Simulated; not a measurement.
## PrCd: which magnetic order is lowest

Wanted: the moments of PrCd and the energy of each order that was tried.

Calculated with an electronic-structure code; PBEsol with U = 3.6 eV on Pr f; plane-wave spin-polarised DFT, collinear, default PAW files, self-consistent single point.

In doubt: a part-filled 4f shell, where there is one, can sit in one of many states, so energies may not be the lowest and differences between runs may mislead.

**1. The starting structure**

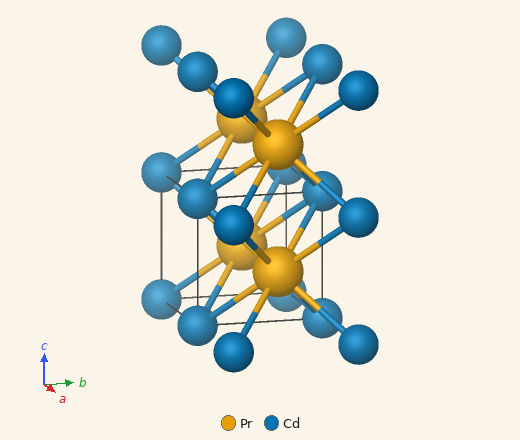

The starting structure, seen slightly off an axis (praseodymium orange, cadmium blue). 2×1×2 cells are drawn. Some periodic images of atoms are drawn too.

**2. Run 1 (ferro +)**

The first start has every moment pointing the same way.

input.yaml reads:

```yaml
crystal:
  lattice:
    - [3.82, 0.0, 0.0]
    - [0.0, 3.82, 0.0]
    - [0.0, 0.0, 3.82]
  atoms:
    - { symbol: Pr, position: [0.5, 0.5, 0.5], spin: 2.0 }
    - { symbol: Cd, position: [0.0, 0.0, 0.0] }
magnetization:
  spin_polarized: true
kpoints:
  mp_grid: { grid: [10, 10, 10] }
hamiltonian:
  xc: pbesol
  hubbard: { sites: [{ species: Pr, l: f, u_eff: 3.6 }] }
scf:
  occupations: { method: fermi_dirac, width: 0.05 }
  lower_state_search: "off"
checkpoint:
  write: ground.run
  compress: false
  write_wavefunctions: false
  write_every: 100000
```

Run with:

```console
dft run input.yaml --threads 2 --pin off --max-ram 5120MiB --backend cpu --events-out ev --progress --plain --runs-dir out
```

Numbers of over 12 decimals in the logs are rounded to 6 here.

The log of the run:

```text
Pr: projections on atomic orbitals take those of the free atom [Kr 4d10] 4f3 5s2 5p6 5d0 6s2, of charge +0.00 (hamiltonian.pseudopotentials.projection_atoms); the dataset's partial waves leave at most 1.4e-3 of an orbital's norm unspanned inside its sphere
Cd: projections on atomic orbitals take those of the free atom [Ar 3d10] 4s2 4p6 4d10 5s2, of charge +0.00 (hamiltonian.pseudopotentials.projection_atoms); the dataset's partial waves leave at most 1.3e-5 of an orbital's norm unspanned inside its sphere
band count auto-derived: 26, from the close of a first SCF at 22 (N_el = 33.0; filled up to band 17; 22 by the electrons, moments and atoms)
Engine: dft, aarch64-unknown-linux-gnu
Pseudopotentials: kind: paw
Pseudopotential: Pr, paw, valence charge 13, recommended cutoff 420 eV (normal), Pr.paw
Pseudopotential: Cd, paw, valence charge 20, recommended cutoff 420 eV (normal), Cd.paw
Functional definition: PBEsol
  exchange = pbesol_x
  correlation = pbesol_c
Crystal: 2 atoms, lattice volume = 55.743 Å³
Basis set: ecut = 420 eV, 1045 PW (Γ)
Bands: 22, of which v1, the nominal top of the filled ones, is band 17 counted from 1 (16 counted from 0)
Symmetry: 48 space group operations
Space group: Pm-3m (ITA 221), of the structure as read, at distance tolerance 3.8e-5 Å
Magnetic group: BNS 221.92 (UNI 1594), of the structure as read, at distance tolerance 3.8e-5 Å
k-points: 56 of 1000
Non-local potential: Pr, projectors of the file, l = 0: 3, l = 1: 2, l = 2: 2, l = 3: 3
Non-local potential: Cd, projectors of the file, l = 0: 3, l = 1: 2, l = 2: 2, l = 3: 1
PAW form: soft (Blöchl's): semilocal exchange-correlation on the pseudo side does not see the compensation charge
PAW frozen core: Pr, regenerated for the run's functional, and the local potential with it (the file was generated under x = pbe(κ = 0.804, μ = 0.219515), c = pbe(β = 0.066725))
PAW frozen core: Cd, regenerated for the run's functional, and the local potential with it (the file was generated under x = pbe(κ = 0.804, μ = 0.219515), c = pbe(β = 0.066725))
PAW one-centre angular grid: Pr, 590 points (default); XC on 64 Gauss nodes
PAW one-centre angular grid: Cd, 590 points (default); XC on 64 Gauss nodes
Initial density: superposition of atomic densities (chi_scale 0.1, normalization cell)
Starting moments: Σ|m| = 2 μB on 1 of 2 sites
Initial wavefunctions: pseudopotential atomic-orbital guess
Functional: x = pbesol(κ = 0.804, μ = 0.123457), c = pbesol(β = 0.046)
SCF iter   1: F=—  HF=-15022.886428 eV  |F-HF|=—  |Δ(HF+E_count)|=         —  Δρ=8.63e-2 (↑8.18e-2 ↓8.63e-2)  dr2=1.17e0  dr2_m=3.43e0  M=2.753 μB ∫|m|=2.755 μB  β_m=1.00  ethr=3.10e-3  ⟨swp⟩=4.0  Hψ=8711  notcnv=0
preconditioner: auto → Kerker (q_TF=auto, 2.500 Å⁻¹)  [metal: Δε(μ)=0.001 eV  Ē_g=9.325 eV  σ=0.050 eV  W_gap=0.00  n_scr=18 (ndim 8)  ℏωp=23.9 eV  f_vac=0.000  D(μ)=18.61/eV (n_scr^D=460)]
spin=Collinear: Kerker preconditioning applied to the charge; magnetization (m = ρ↑ − ρ↓) channel mixes plain (no charge-response kernel on spin).
SCF iter   2: F=—  HF=-15022.090602 eV  |F-HF|=—  |Δ(HF+E_count)|=   7.96e-1  Δρ=1.98e-2 (↑1.98e-2 ↓1.19e-2)  dr2=6.03e-1  dr2_m=5.22e-2  M=2.854 μB ∫|m|=2.856 μB  β_m=1.00  ethr=3.10e-3  ⟨swp⟩=2.1  Hψ=4604  notcnv=0  defer=35
SCF iter   3: F=—  HF=-15022.716496 eV  |F-HF|=—  |Δ(HF+E_count)|=   6.26e-1  Δρ=2.47e-2 (↑2.47e-2 ↓5.31e-3)  dr2=2.89e-1  dr2_m=7.47e-2  M=2.716 μB ∫|m|=2.716 μB  β_m=0.30  ethr=1.83e-3  ⟨swp⟩=3.0  Hψ=6100  notcnv=0  defer=49
SCF iter   4: F=—  HF=-15023.453173 eV  |F-HF|=—  |Δ(HF+E_count)|=   7.37e-1  Δρ=5.40e-2 (↑5.40e-2 ↓5.03e-3)  dr2=1.60e0  dr2_m=3.78e-1  M=3.082 μB ∫|m|=3.084 μB  β_m=1.00  ethr=8.77e-4  ⟨swp⟩=2.4  Hψ=4576  notcnv=0  defer=56
SCF iter   5: F=—  HF=-15023.951013 eV  |F-HF|=—  |Δ(HF+E_count)|=   4.98e-1  Δρ=3.05e-2 (↑3.05e-2 ↓5.80e-3)  dr2=4.06e-1  dr2_m=1.50e-1  M=2.687 μB ∫|m|=2.688 μB  β_m=0.30  ethr=8.77e-4  ⟨swp⟩=4.2  Hψ=7597  notcnv=0  defer=75
SCF iter   6: F=—  HF=-15024.177229 eV  |F-HF|=—  |Δ(HF+E_count)|=   2.26e-1  Δρ=3.48e-2 (↑3.48e-2 ↓3.20e-3)  dr2=6.86e-1  dr2_m=1.58e-1  M=2.954 μB ∫|m|=2.956 μB  β_m=1.00  ethr=8.77e-4  ⟨swp⟩=2.9  Hψ=3734  notcnv=0  defer=74
SCF iter   7: F=—  HF=-15024.505809 eV  |F-HF|=—  |Δ(HF+E_count)|=   3.29e-1  Δρ=5.67e-2 (↑5.67e-2 ↓6.16e-3)  dr2=2.06e0  dr2_m=3.68e-1  M=3.129 μB ∫|m|=3.130 μB  β_m=1.00  ethr=8.77e-4  ⟨swp⟩=2.5  Hψ=3218  notcnv=0  defer=74
SCF iter   8: F=—  HF=-15024.893875 eV  |F-HF|=—  |Δ(HF+E_count)|=   3.88e-1  Δρ=6.55e-2 (↑6.55e-2 ↓1.06e-2)  dr2=2.92e0  dr2_m=4.64e-1  M=3.200 μB ∫|m|=3.200 μB  β_m=1.00  ethr=8.77e-4  ⟨swp⟩=2.2  Hψ=3158  notcnv=0  defer=69
SCF iter   9: F=—  HF=-15024.981539 eV  |F-HF|=—  |Δ(HF+E_count)|=   8.77e-2  Δρ=6.34e-2 (↑6.34e-2 ↓1.17e-2)  dr2=2.78e0  dr2_m=4.36e-1  M=3.195 μB ∫|m|=3.195 μB  β_m=1.00  ethr=8.77e-4  ⟨swp⟩=2.5  Hψ=3161  notcnv=0  defer=68
SCF iter  10: F=—  HF=-15025.350937 eV  |F-HF|=—  |Δ(HF+E_count)|=   3.69e-1  Δρ=7.37e-2 (↑7.37e-2 ↓1.35e-2)  dr2=3.75e0  dr2_m=5.80e-1  M=3.205 μB ∫|m|=3.205 μB  β_m=1.00  ethr=8.77e-4  ⟨swp⟩=3.3  Hψ=4691  notcnv=0  defer=67
[...]
spin-set hold released at iteration 20 (site moments' squared step at or under half its running peak, from the soft ceiling on): the magnetisation degrees of freedom join the quasi-Newton model from the next iteration; the mixer history was flushed
[...]
SCF iter  23: F=—  HF=-15024.541372 eV  |F-HF|=—  |Δ(HF+E_count)|=   1.11e-3  Δρ=1.34e-3 (↑1.05e-3 ↓1.34e-3)  dr2=5.39e-4  dr2_m=6.38e-4  M=2.798 μB ∫|m|=2.800 μB  β_m=0.32  ethr=2.67e-6  ⟨swp⟩=1.3  Hψ=2721  notcnv=0  defer=80
SCF iter  24: F=—  HF=-15024.543998 eV  |F-HF|=—  |Δ(HF+E_count)|=   2.63e-3  Δρ=6.80e-4 (↑6.80e-4 ↓4.81e-4)  dr2=4.57e-5  dr2_m=1.64e-4  M=2.796 μB ∫|m|=2.798 μB  β_m=0.74  ethr=1.63e-6  ⟨swp⟩=2.4  Hψ=4378  notcnv=0  defer=80
SCF iter  25: F=—  HF=-15024.544634 eV  |F-HF|=—  |Δ(HF+E_count)|=   6.36e-4  Δρ=1.78e-3 (↑1.78e-3 ↓5.94e-5)  dr2=1.88e-3  dr2_m=3.88e-4  M=2.793 μB ∫|m|=2.794 μB  β_m=0.74  ethr=1.39e-7  ⟨swp⟩=2.1  Hψ=4284  notcnv=0  defer=79
SCF iter  26: F=—  HF=-15024.544525 eV  |F-HF|=—  |Δ(HF+E_count)|=   1.09e-4  Δρ=3.18e-4 (↑3.18e-4 ↓3.25e-5)  dr2=4.82e-5  dr2_m=1.41e-5  M=2.801 μB ∫|m|=2.803 μB  β_m=0.87  ethr=1.39e-7  ⟨swp⟩=2.2  Hψ=4263  notcnv=0  defer=79
SCF iter  27: F=—  HF=-15024.544524 eV  |F-HF|=—  |Δ(HF+E_count)|=   7.52e-7  Δρ=1.28e-4 (↑1.28e-4 ↓1.37e-5)  dr2=9.40e-6  dr2_m=2.15e-6  M=2.801 μB ∫|m|=2.803 μB  β_m=0.94  ethr=1.39e-7  ⟨swp⟩=1.4  Hψ=2531  notcnv=0  defer=80
SCF iter  28: F=—  HF=-15024.544524 eV  |F-HF|=—  |Δ(HF+E_count)|=   4.70e-7  Δρ=1.40e-5 (↑1.40e-5 ↓4.47e-6)  dr2=1.15e-7  dr2_m=2.48e-8  M=2.800 μB ∫|m|=2.802 μB  β_m=0.97  ethr=2.85e-8  ⟨swp⟩=1.5  Hψ=2564  notcnv=0  defer=79
SCF iter  29: F=-15024.544524 eV  HF=-15024.544524 eV  |F-HF|=6.47e-9  |Δ(HF+E_count)|=   6.77e-9  Δρ=2.45e-6 (↑2.45e-6 ↓2.36e-6)  dr2=8.42e-9  dr2_m=4.88e-10  M=2.800 μB ∫|m|=2.802 μB  ethr=3.03e-10  ⟨swp⟩=6.0  Hψ=8298  notcnv=0
SCF 1, on 22 bands, converged in 29 iterations: F = -15024.544524 eV; the run's SCF on all bands comes behind
  greatest PAW one-centre occupation: 1.002 electrons in one spin orbital (limit 2), on the Pr atom at site 0 (counted from 0), in its partial waves of l = 0
The result of the SCF on 22 bands, without forces or a stress, told ahead of the SCF on all bands, whose result is the run's:
SCF converged after 29 iterations
Magnetization: 2.8002 μB (17.9001 up, 15.0999 down)
Absolute magnetization: 2.8028 μB (∫|ρ↑−ρ↓|, with the PAW one-centre terms)
Spin contamination: 0.0145 ħ² per cell (⟨S²⟩ above its minimum at these occupations)
Per-site moments (μB) at R_I (Å): [(2.552093, 1.364640), (0.020277, 1.364640)]
Free energy (F): -15024.544524 eV
Harris-Foulkes:  -15024.544524 eV  (|F-HF|=6.47e-9)
Internal energy: -15024.494093 eV  (E = F + TS)
E sigma→0 (E₀):  -15024.519308 eV
Entropy (-TS):   -0.050430 eV (-25.215 meV/atom)
Fermi energy:    12.875190 eV
--- Per-component energies (eV) ---
  E_band       = -430.697533
  E_kinetic    = 841.235390
  E_local      = -4000.645080  (includes V_loc(G=0)·N_el)
  E_nonlocal   = 114.393503
  E_hartree    = 1813.202323
  E_xc         = -393.492074
  E_vxc        = -460.812306  (∫ρ·V_xc dr)
  E_hubbard    = 0.823571  (on-site DFT+U / exact-exchange correction)
  E_vhub       = -3.003706  (the Hubbard potential's part of the band-sum identity)
  E_paw        = -9571.872092  (= ΣΔE_a)
  E_vpaw       = -548.276330  (= ΣTr[D̂ρ^β])
  E_aug_tail   = 0.000011  (compensation charges beyond the density's cutoff)
  E_ewald      = -3828.777092
  E_core_change = 0.637446  (= ΣΔE_core)
  E_smearing   = -0.050430  (= −TS)
  E_closure    = 0.000000  (closes the sum)
  Σ components = -15024.544524   (vs F -15024.544524, Δ=0.00e0)
--- Band table (eV; the first three rows and the last of 112) ---
  k-point 0 ↑: bands = [... 13 lower, 6.6087, 12.6647, 12.6647, 12.6647, 12.7628, 12.7628, 15.7131, 15.9894, ... 1 higher]
  k-point 1 ↑: bands = [... 13 lower, 6.7631, 12.6241, 12.6782, 12.6782, 12.7808, 12.7963, 15.7123, 15.9787, ... 1 higher]
  k-point 2 ↑: bands = [... 13 lower, 7.2016, 12.4496, 12.7186, 12.7186, 12.7723, 12.8301, 15.5568, 15.5568, ... 1 higher]
  k-point 55 ↓: bands = [... 13 lower, 11.1974, 11.1974, 11.1974, 12.3217, 17.3144, 17.3144, 17.3144, 17.4057, ... 1 higher]
Bands: 26, of which v1, the nominal top of the filled ones, is band 17 counted from 1 (16 counted from 0)
Initial density: handed on by an earlier stage of this run
Starting moments: Σ|m| = 2 μB on 1 of 2 sites; this step starts from the density that it was given
iter 1 solved again at ethr=2.84e-8 eV; its pass at ethr=3.10e-3 eV (dr2=9.36e-6 eV) is discarded
SCF iter   1: F=—  HF=-15024.544524 eV  |F-HF|=—  |Δ(HF+E_count)|=         —  Δρ=2.59e-6 (↑2.59e-6 ↓2.37e-6)  dr2=8.45e-9  dr2_m=5.87e-10  M=2.800 μB ∫|m|=2.802 μB  β_m=0.30  ethr=2.84e-8  ⟨swp⟩=3.1  Hψ=19383  notcnv=0
preconditioner: auto → Kerker (q_TF=auto, 2.500 Å⁻¹)  [metal: Δε(μ)=0.004 eV  Ē_g=11.834 eV  σ=0.050 eV  W_gap=0.02  n_scr=18 (ndim 8)  ℏωp=23.9 eV  f_vac=0.000  D(μ)=6.01/eV (n_scr^D=80)]
spin=Collinear: Kerker preconditioning applied to the charge; magnetization (m = ρ↑ − ρ↓) channel mixes plain (no charge-response kernel on spin).
SCF iter   2: F=-15024.544524 eV  HF=-15024.544524 eV  |F-HF|=1.39e-9  |Δ(HF+E_count)|=   3.20e-9  Δρ=1.66e-6 (↑1.66e-6 ↓1.42e-6)  dr2=3.03e-9  dr2_m=3.67e-10  M=2.800 μB ∫|m|=2.802 μB  ethr=2.56e-11  ⟨swp⟩=5.0  Hψ=8971  notcnv=0
SCF 2 converged in 2 iterations: F = -15024.544524 eV  dr2 = 3.03e-9
SCF converged after 31 iterations (29 of them on 22 bands)
Magnetization: 2.8002 μB (17.9001 up, 15.0999 down)
Absolute magnetization: 2.8028 μB (∫|ρ↑−ρ↓|, with the PAW one-centre terms)
Spin contamination: 0.0145 ħ² per cell (⟨S²⟩ above its minimum at these occupations)
Per-site moments (μB) at R_I (Å): [(2.552077, 1.364640), (0.020278, 1.364640)]
Free energy (F): -15024.544524 eV
Harris-Foulkes:  -15024.544524 eV  (|F-HF|=1.39e-9)
Internal energy: -15024.494092 eV  (E = F + TS)
E sigma→0 (E₀):  -15024.519308 eV
Entropy (-TS):   -0.050431 eV (-25.216 meV/atom)
Fermi energy:    12.875206 eV
--- Per-component energies (eV) ---
  E_band       = -430.698461
  E_kinetic    = 841.235240
  E_local      = -4000.645935  (includes V_loc(G=0)·N_el)
  E_nonlocal   = 114.393065
  E_hartree    = 1813.203635
  E_xc         = -393.492067
  E_vxc        = -460.812302  (∫ρ·V_xc dr)
  E_hubbard    = 0.823592  (on-site DFT+U / exact-exchange correction)
  E_vhub       = -3.003692  (the Hubbard potential's part of the band-sum identity)
  E_paw        = -9571.871988  (= ΣΔE_a)
  E_vpaw       = -548.276144  (= ΣTr[D̂ρ^β])
  E_aug_tail   = 0.000011  (compensation charges beyond the density's cutoff)
  E_ewald      = -3828.777092
  E_core_change = 0.637446  (= ΣΔE_core)
  E_smearing   = -0.050431  (= −TS)
  E_closure    = 0.000000  (closes the sum)
  Σ components = -15024.544524   (vs F -15024.544524, Δ=0.00e0)
--- Band table (eV; the first three rows and the last of 112) ---
  k-point 0 ↑: bands = [... 13 lower, 6.6087, 12.6647, 12.6647, 12.6647, 12.7628, 12.7628, 15.7131, 15.9894, ... 5 higher]
  k-point 1 ↑: bands = [... 13 lower, 6.7631, 12.6241, 12.6782, 12.6782, 12.7808, 12.7963, 15.7123, 15.9788, ... 5 higher]
  k-point 2 ↑: bands = [... 13 lower, 7.2016, 12.4496, 12.7186, 12.7186, 12.7723, 12.8301, 15.5569, 15.5569, ... 5 higher]
  k-point 55 ↓: bands = [... 13 lower, 11.1974, 11.1974, 11.1974, 12.3216, 17.3144, 17.3144, 17.3144, 17.4058, ... 5 higher]
Occupation matrices written to <dir>
```

Wall time 14 s (2 threads of Arm Neoverse V2, shared host); peak memory 0.44 GiB; 26 s of CPU time.

Site moment by atom:

```csv
atom,site moment (μB)
Pr1,2.55
Cd2,0.02
```

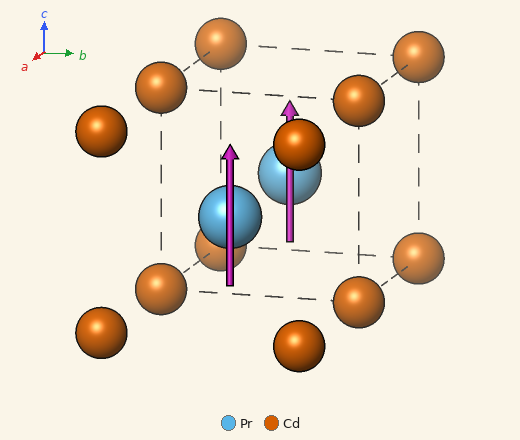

Site moment as arrows, the longest 2.55 μB. Up and down stand for the sign. Arrows give size and sign along the axis of quantisation, drawn up and down the page. 2×1×1 cells are drawn. Some periodic images of atoms are drawn too.

The run ends ferromagnetic, with moments up to 2.55 μB.

**3. Start 2: antiferro q=(0,1/2,1/2) +−**

Wavevectors q are in fractions of the reciprocal vectors of the first cell as typed.

Now an order with opposed moments, at the same cutoff and smearing.

This order needs a doubled cell of 4 atoms.

input.yaml, the sections that differ from step 2:

```yaml
crystal:
  lattice:
    - [3.82, 0.0, 0.0]
    - [0.0, 7.64, 0.0]
    - [0.0, 3.82, 3.82]
  atoms:
    - { symbol: Pr, position: [0.5, 0.0, 0.5], spin: 2.0 }
    - { symbol: Pr, position: [0.5, 0.5, 0.5], spin: -2.0 }
    - { symbol: Cd, position: [0.0, 0.0, 0.0] }
    - { symbol: Cd, position: [0.0, 0.5, 0.0] }
kpoints:
  mp_grid: { grid: [10, 5, 10] }
# magnetization, hamiltonian, scf, checkpoint: as in step 2
```

The log of the run:

```text
[...]
Crystal: 4 atoms, lattice volume = 111.486 Å³
Basis set: ecut = 420 eV, 2137 PW (Γ)
Bands: 42, of which v1, the nominal top of the filled ones, is band 33 counted from 1 (32 counted from 0)
Symmetry: 16 space group operations
[...]
k-points: 72 of 500
[...]
Starting moments: Σ|m| = 4 μB on 2 of 4 sites
Starting magnetic order: antiferromagnet; a translation exchanges its spin sublattices: spin-degenerate at every k-point
[...]
SCF iter   1: F=—  HF=-30045.657438 eV  |F-HF|=—  |Δ(HF+E_count)|=         —  Δρ=8.24e-2 (↑8.24e-2 ↓8.24e-2)  dr2=2.30e0  dr2_m=6.57e0  M=0.000 μB ∫|m|=4.965 μB  β_m=1.00  ethr=3.10e-3  ⟨swp⟩=6.0  Hψ=11023  notcnv=0
[...]
SCF iter  15: F=—  HF=-30050.238567 eV  |F-HF|=—  |Δ(HF+E_count)|=   1.99e-3  Δρ=8.98e-4 (↑8.98e-4 ↓8.98e-4)  dr2=5.32e-4  dr2_m=6.87e-4  M=0.000 μB ∫|m|=4.695 μB  β_m=0.30  ethr=3.81e-7  ⟨swp⟩=2.0  Hψ=4729  notcnv=0
[...]
spin-set hold released at iteration 15 (site moments contracting): the magnetisation degrees of freedom join the quasi-Newton model from the next iteration; the mixer history was flushed
SCF iter  16: F=—  HF=-30050.239591 eV  |F-HF|=—  |Δ(HF+E_count)|=   1.02e-3  Δρ=6.16e-4 (↑6.16e-4 ↓6.16e-4)  dr2=2.00e-4  dr2_m=3.35e-4  M=0.000 μB ∫|m|=4.694 μB  β_m=0.63  ethr=3.81e-7  ⟨swp⟩=2.3  Hψ=5243  notcnv=0
[...]
SCF iter  21: F=-30050.240711 eV  HF=-30050.240711 eV  |F-HF|=5.37e-8  |Δ(HF+E_count)|=   8.40e-8  Δρ=6.96e-6 (↑6.96e-6 ↓6.96e-6)  dr2=8.48e-8  dr2_m=2.75e-8  M=0.000 μB ∫|m|=4.683 μB  ethr=1.52e-10  ⟨swp⟩=4.5  Hψ=11683  notcnv=0
SCF 1, on 42 bands, converged in 21 iterations: F = -30050.240711 eV; the run's SCF on all bands comes behind
[...]
SCF converged after 21 iterations
Magnetization: 0.0000 μB (33.0000 up, 33.0000 down)
Absolute magnetization: 4.6848 μB (∫|ρ↑−ρ↓|, with the PAW one-centre terms)
[...]
Per-site moments (μB) at R_I (Å): [(2.148814, 1.364640), (-2.148814, 1.364640), (3.2546182105199363e-16, 1.364640), (-4.543253539165709e-16, 1.364640)]
Free energy (F): -30050.240711 eV
[...]
Internal energy: -30050.179080 eV  (E = F + TS)
E sigma→0 (E₀):  -30050.209895 eV
Entropy (-TS):   -0.061631 eV (-15.408 meV/atom)
Fermi energy:    13.012323 eV
[...]
--- Band table (eV; the first three rows and the last of 144) ---
  k-point 0 ↑: bands = [... 29 lower, 10.3769, 12.7113, 12.7857, 13.2362, 13.2362, 13.4310, 13.4310, 13.5015, ... 5 higher]
  k-point 1 ↑: bands = [... 29 lower, 10.3809, 12.4784, 12.7419, 12.9676, 13.2338, 13.2364, 13.4703, 13.9373, ... 5 higher]
  k-point 2 ↑: bands = [... 29 lower, 10.3922, 11.6425, 12.6701, 12.9203, 13.2241, 13.2364, 13.5805, 13.9366, ... 5 higher]
  k-point 71 ↓: bands = [... 29 lower, 10.3717, 11.7612, 11.8494, 12.3319, 12.5844, 13.2259, 13.2343, 13.9787, ... 5 higher]
Bands: 50, of which v1, the nominal top of the filled ones, is band 33 counted from 1 (32 counted from 0)
[...]
SCF iter   2: F=-30050.240711 eV  HF=-30050.240711 eV  |F-HF|=7.10e-9  |Δ(HF+E_count)|=   3.03e-9  Δρ=1.82e-6 (↑1.82e-6 ↓1.82e-6)  dr2=5.44e-9  dr2_m=2.27e-9  M=0.000 μB ∫|m|=4.683 μB  ethr=1.29e-10  ⟨swp⟩=5.7  Hψ=11913  notcnv=0
SCF 2 converged in 2 iterations: F = -30050.240711 eV  dr2 = 5.44e-9
SCF converged after 23 iterations (21 of them on 42 bands)
Magnetization: 0.0000 μB (33.0000 up, 33.0000 down)
Absolute magnetization: 4.6849 μB (∫|ρ↑−ρ↓|, with the PAW one-centre terms)
[...]
Per-site moments (μB) at R_I (Å): [(2.148858, 1.364640), (-2.148858, 1.364640), (-2.4375921902239443e-17, 1.364640), (7.314283199893664e-17, 1.364640)]
Free energy (F): -30050.240711 eV
[...]
Internal energy: -30050.179064 eV  (E = F + TS)
E sigma→0 (E₀):  -30050.209887 eV
Entropy (-TS):   -0.061647 eV (-15.412 meV/atom)
Fermi energy:    13.012288 eV
[...]
--- Band table (eV; the first three rows and the last of 144) ---
  k-point 0 ↑: bands = [... 29 lower, 10.3768, 12.7113, 12.7857, 13.2360, 13.2360, 13.4309, 13.4309, 13.5015, ... 13 higher]
  k-point 1 ↑: bands = [... 29 lower, 10.3808, 12.4784, 12.7419, 12.9676, 13.2337, 13.2363, 13.4703, 13.9371, ... 13 higher]
  k-point 2 ↑: bands = [... 29 lower, 10.3921, 11.6424, 12.6701, 12.9203, 13.2240, 13.2362, 13.5805, 13.9365, ... 13 higher]
  k-point 71 ↓: bands = [... 29 lower, 10.3716, 11.7611, 11.8494, 12.3319, 12.5844, 13.2258, 13.2342, 13.9785, ... 13 higher]
Occupation matrices written to <dir>
```

Run time: 33 s. Hardware: 2 threads; peak memory 0.88 GiB; 65 s of CPU time.

Site moment by atom:

```csv
atom,site moment (μB)
Pr1,2.15
Pr2,-2.15
Cd3,0.00
Cd4,0.00
```

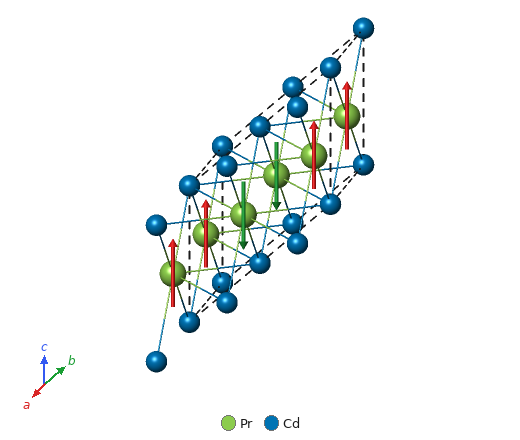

Site moment as arrows, the longest 2.15 μB. Up and down stand for the sign. Arrows give size and sign along the axis of quantisation, drawn up and down the page. The two directions have two colours. 2×1×1 cells are drawn. Some periodic images of atoms are drawn too.

The run ends antiferromagnetic, with moments up to 2.15 μB, 288 meV an atom below the first run in free energy.

(Continued in part 2 of 2.)

[Logs and program files are shortened in this print: banners, set-up blocks, solver, clock and traceback lines can be left out without a mark of their own.]

[Logs are printed without paths, hosts, clocks, repeated set-up lines and the standing remarks that a program may print on its own settings, such as how far it seeks lower states.]

[Hosts, paths, dates, database ids (printed as entryN), source tags and the programs' standing remarks are cut or masked in the printed files.]

[Where a cell is said to come from a database of computed structures, the database is the Materials Project.]
